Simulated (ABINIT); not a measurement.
# RuP₂: electron bands

RuP₂ (space group Pnnm, No. 58), a = 5.117 Å, b = 5.891 Å and c = 2.871 Å. These bands were calculated in ABINIT with the LDA functional (a plane-wave cutoff of 1088 eV). Dots are the computed points. Zero is the top of the valence band.

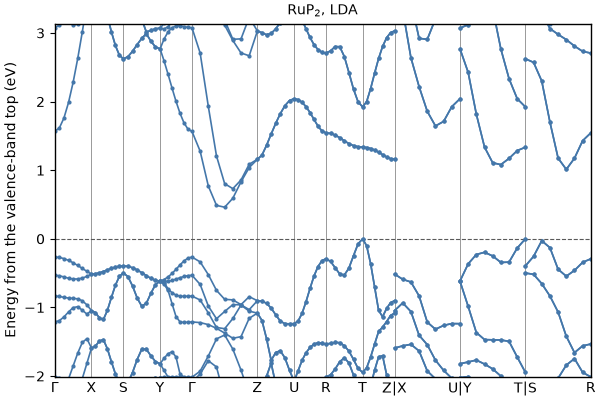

## Read from the plot

1. Where on the path does the valence band peak?
2. Where is the bottom of the conduction band?
3. Is the gap on this path direct, and how large is it?

## Answers

1. At T.
2. Between Z and Γ (about 50 % of the way from Z).
3. Indirect, 0.46 eV; the smallest vertical gap is 1.24 eV.

Gaps from LDA tend to fall short of measured ones, often by a third or more. Spin–orbit coupling isn't included.

Measured cost of this study's runs, whether or not they are used above (ABINIT, LDA, P2Ru, 6 atoms, cutoff 40 Ha), all on 8 MPI ranks of Intel Xeon Platinum 8375C at 2.90GHz (Ice Lake), shared host:

| run | k-mesh | wall time |
| --- | --- | --- |
| SCF | 4×4×8 | 71 s |
| bands | – | 87 s |

Each time is that of one step. Some steps read the files of earlier runs, which need not all be listed here.
